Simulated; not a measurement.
# Ga8N8F: geometry relaxation (part 1 of 5)

- system: Ga8N8F (slab, 17 atoms in the cell)
- method: DFT PBE, scalar-relativistic, plane waves, PAW, PAW set soft_1, spin-polarised

The structure derives from an entry of the Crystallography Open Database. The input holds or restrains some coordinates. Forces given for the steps count only the free coordinates. Figures and captions count atoms from 1; the log counts them from 0 in places.

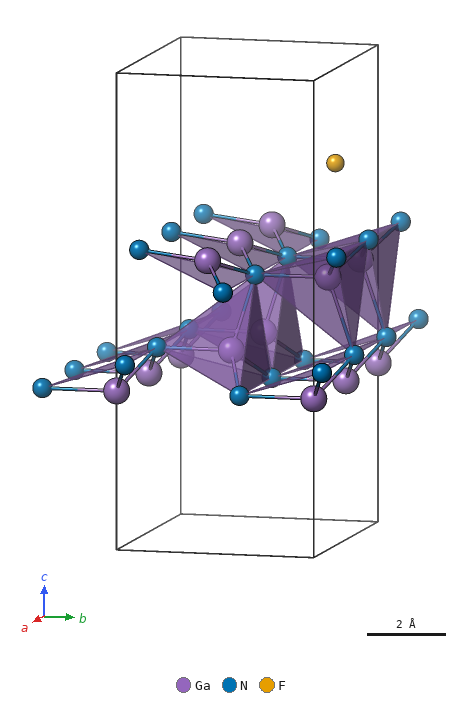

Fig. 1: The structure as given in the input (polyhedral view of the cell of the calculation, with the vacuum cut short, seen slightly off an axis; polyhedra are completed across the faces of the cell). An atom can appear more than once, as a periodic image.

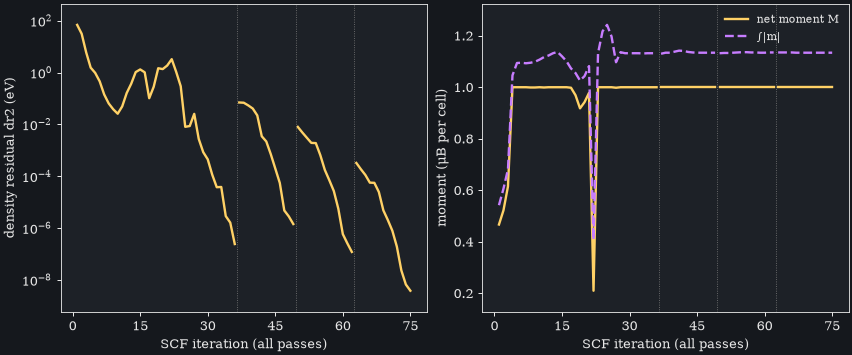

Fig. 2: Convergence of the self-consistent field: density residual dr2 and magnetic moment against the SCF iteration. The dotted lines part the SCF passes of the relaxation: geometry steps, rejected trials and re-solves on a re-selected basis. The passes take 36, 13, 13 and 13 iterations. The net moment goes from 0.5 to 1.0 μB per cell.

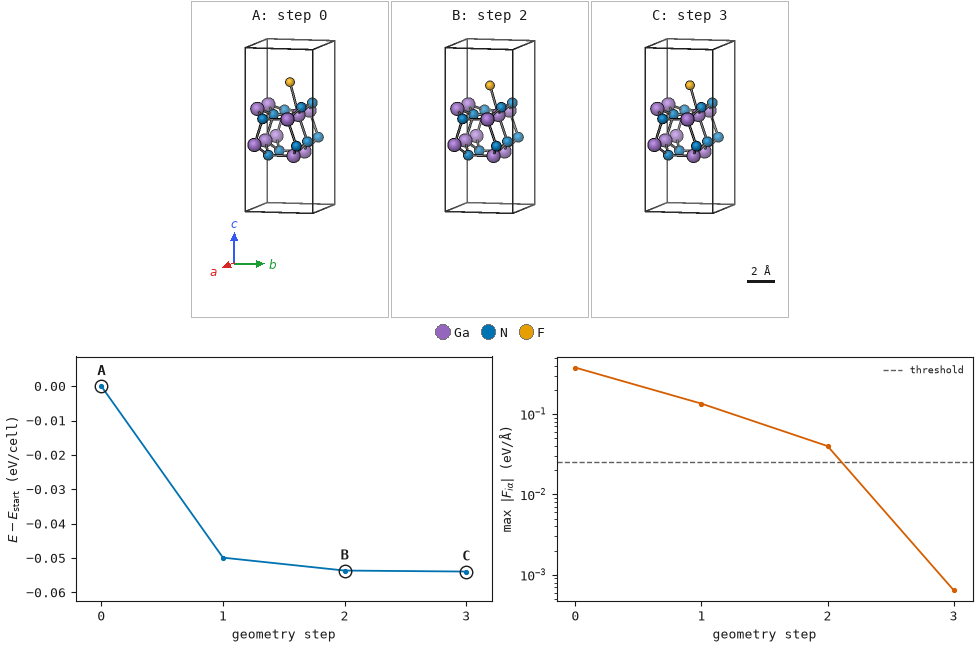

Fig. 3: Frames of the restrained relaxation (ball-and-stick view of the cell of the calculation, with the vacuum cut short (origin shifted), seen slightly off an axis) above the curves, on which the letters mark them (the first geometry is step 0 here and step 1 in the log).

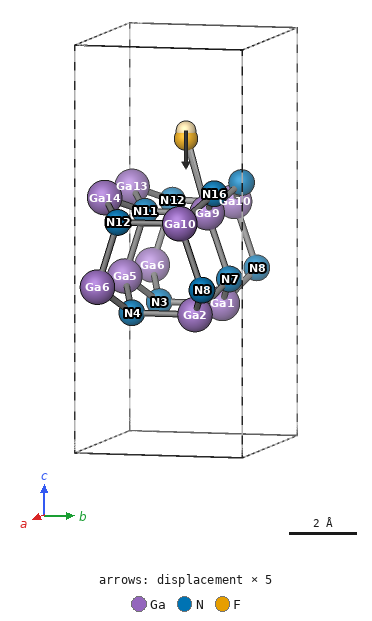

Fig. 4: Start (faint) and end (solid) with the displacements as black arrows, magnified 5 times (ball-and-stick view of the cell of the calculation, with the vacuum cut short (origin shifted), seen slightly off an axis). The largest move is that of F17, 0.24 Å. Ga and N stay in place. The cell doesn't change. Among the contacts that change: Ga9–F17 2.557 → 2.328 Å. The energy falls by 53.9 meV per cell of the calculation in 3 geometry steps. Largest force component: 0.38 eV/Å at the start, 0.00064 eV/Å at the end. (Atoms are counted from 1 in the order of the input.)

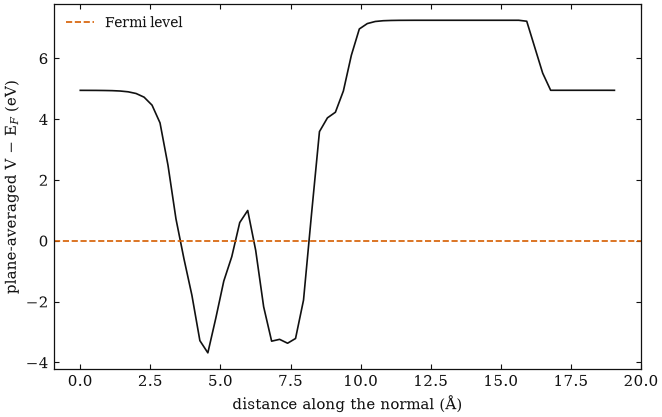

Fig. 5: Plane average of the electrostatic potential energy of an electron across the cell, from the Fermi level. The vacuum level lies 7.25 eV above the Fermi level on the upper side and 4.95 eV on the lower.

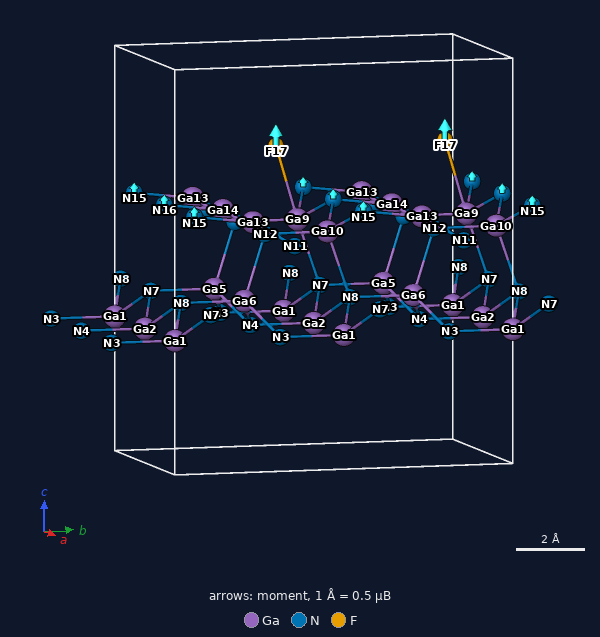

Fig. 6: Magnetic moments of the sites as teal arrows (ball-and-stick view of the 1 × 2 repeat of the cell, with the vacuum cut short, seen slightly off an axis; bonded neighbours outside the cell are drawn too; atoms are numbered from 1 in the order of the input); small moments hardly show. The run is collinear, so the axis drawn is arbitrary. Site moments: F17 (0.34 μB); N15, N16 (0.16 μB). They are counted near the atoms and needn't add up to the moment of the cell.

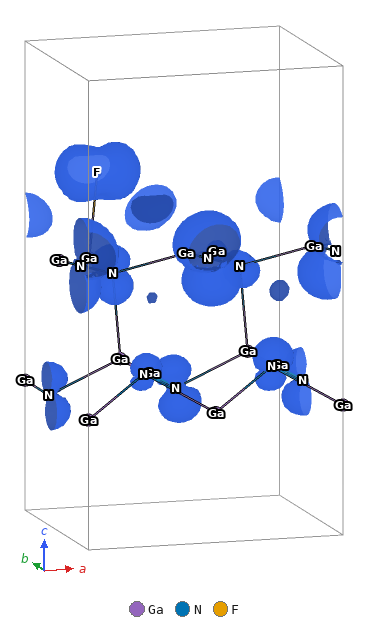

Fig. 7: Isosurface of the magnetisation density (up minus down) at +0.015 e/Å³ (blue), seen slightly off an axis. Sticks mark near contacts. The spin density sits on F: +0.3 μB in one cell of 17 atoms. The cell of the calculation (17 atoms) carries 1.0 μB net. In a PAW calculation such maps are meaningful between the atoms, not at the nuclei.

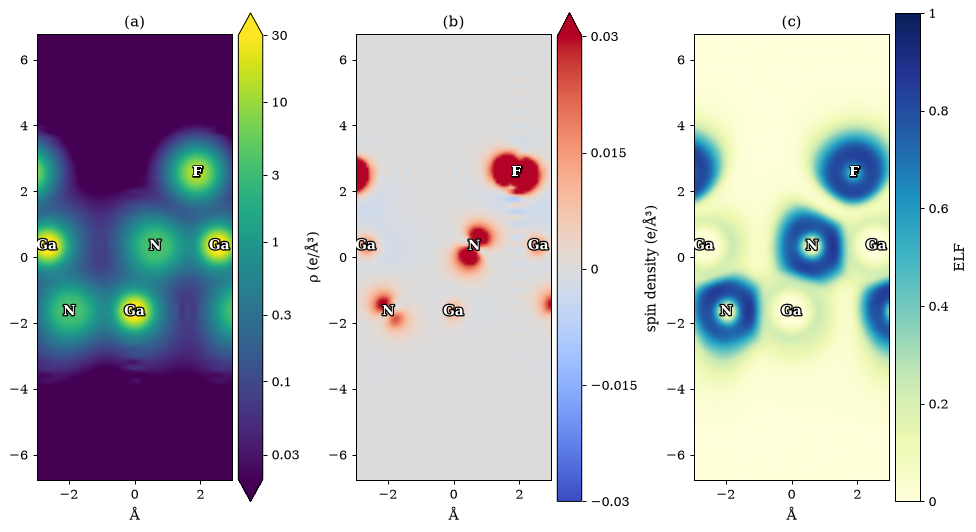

Fig. 8: (a) valence electron density; (b) magnetisation density (up minus down); (c) ELF on the (100) plane of the calculation cell, a cut from vacuum to vacuum. Atoms in the plane: Ga, N and F. Ga–N (1.94 Å): ρ is about 0.76 e/Å³ halfway; the ELF is about 0.45 at the midpoint. Ga–N (2.08 Å): ρ at the midpoint is about 0.57 e/Å³; the ELF is about 0.40 at the midpoint; a polar contact without a shared pair, in a metal. The density dies away to nearly zero in the vacuum. The spin density sits on F: +0.3 μB in one cell of 17 atoms. The cell of the calculation (17 atoms) carries 1.0 μB net.

The input that produced these results follows, with the program's output.

**The input**
```yaml
crystal:
  lattice:
    - [6.4373054514, 0.0, 0.0]
    - [0.0, 5.2434880734, 0.0]
    - [0.0, 0.0, 19.1910778269]
  atoms:
    - { symbol: Ga, position: [0.0, 0.0008659249, 0.2084301901] }
    - { symbol: Ga, position: [0.5, 0.0008659249, 0.2084301901] }
    - { symbol: "N", position: [0.0, 0.6241340751, 0.2084301901] }
    - { symbol: "N", position: [0.5, 0.6241340751, 0.2084301901] }
    - { symbol: Ga, position: [0.25, 0.5008659249, 0.2568456578] }
    - { symbol: Ga, position: [0.75, 0.5008659249, 0.2568456578] }
    - { symbol: "N", position: [0.25, 0.1241340751, 0.2568456578] }
    - { symbol: "N", position: [0.75, 0.1241340751, 0.2568456578] }
    - { symbol: Ga, position: [0.25, 0.9918618156, 0.3610150164] }
    - { symbol: Ga, position: [0.75, 0.9918618156, 0.3610150164] }
    - { symbol: "N", position: [0.25, 0.6214454689, 0.360282998] }
    - { symbol: "N", position: [0.75, 0.6214454689, 0.360282998] }
    - { symbol: Ga, position: [0.0, 0.4623164221, 0.3897090819] }
    - { symbol: Ga, position: [0.5, 0.4623164221, 0.3897090819] }
    - { symbol: "N", position: [0.0, 0.1155219646, 0.4007632034] }
    - { symbol: "N", position: [0.5, 0.1155219646, 0.4007632034] }
    - { symbol: F, position: [0.25, 0.8655219646, 0.4897015993], spin: 1.0 }
basis:
  ecutwfc: 420
kpoints:
  mp_grid: { grid: [4, 5, 1] }
hamiltonian:
  xc: pbe
  pseudopotentials: { kind: paw, paw: { folder: soft_1 } }
scf:
  occupations: { method: gaussian, width: 0.05 }
output:
  forces: true
  eigenvalues: true
  populations: true
  write_density: true
  write_potential: true
  elf: true
  volumetric_format: npy
magnetization:
  spin_polarized: true
relax:
  adjacent_minimum: "off"
  f_tol: 0.025
  max_steps: 16
  constraints:
    - { sites: [0, 1, 2, 3, 4, 5, 6, 7, 8, 9, 10, 11, 12, 13, 14, 15] }
    - { sites: [16], fix: xy }
efield:
  axis: 3
  dipole_correction: true
  ramp_width: 0.04
```

Launch command:
```bash
dft run input.yaml --threads 4 --pin off --max-ram 12288MiB --backend cpu --events-out ev --progress --plain --runs-dir out
```

**Output**
```
Engine: dft, aarch64-unknown-linux-gnu
Pseudopotentials: kind: paw
Pseudopotential: Ga, paw, valence charge 13, recommended cutoff 420 eV (normal), [file]
Pseudopotential: N, paw, valence charge 5, recommended cutoff 420 eV (normal), [file]
Pseudopotential: F, paw, valence charge 7, recommended cutoff 420 eV (normal), [file]
Functional definition: PBE
  parameter kappa = 0.804
  parameter beta = 0.06672455060314922
  exchange = pbe_x(kappa = kappa, mu = beta*pi^2/3)
  correlation = pbe_c(beta = beta)
Crystal: 17 atoms, lattice volume = 647.774 Å³
Basis set: ecut = 420 eV, 12697 PW (Γ), exchange–correlation on 90×72×270 points (8 copies of the dense FFT grid, shifted against one another)
Bands: 93, of which v1, the nominal top of the filled ones, is band 76 counted from 1 (75 counted from 0)
Symmetry: 2 space group operations
k-points: 9 of 20 (time reversal used)
Non-local potential: Ga, projectors of the file, l = 0: 2, l = 1: 2, l = 2: 3, l = 3: 1
Non-local potential: N, projectors of the file, l = 0: 2, l = 1: 2, l = 2: 1
Non-local potential: F, projectors of the file, l = 0: 2, l = 1: 2, l = 2: 1
PAW form: soft (Blöchl's): semilocal exchange-correlation on the pseudo side does not see the compensation charge
PAW one-centre angular grid: Ga, 590 points (default); XC on 64 Gauss nodes
PAW one-centre angular grid: N, 110 points (default); XC on 64 Gauss nodes
PAW one-centre angular grid: F, 110 points (default); XC on 64 Gauss nodes
Initial density: superposition of atomic densities (neutral atoms: chi_scale 0, normalization atom)
Starting moments: Σ|m| = 1 μB on 1 of 17 sites
Initial wavefunctions: pseudopotential atomic-orbital guess
Functional: x = pbe(κ = 0.804, μ = 0.2195149727645171), c = pbe(β = 0.06672455060314922)
```

The PBE relaxation behind this (17 atoms in its input) took 5.5 min of wall time on 4 threads of Arm Neoverse V2, with a peak memory of 1.9 GiB. The host was shared with other jobs. The program was a development build.
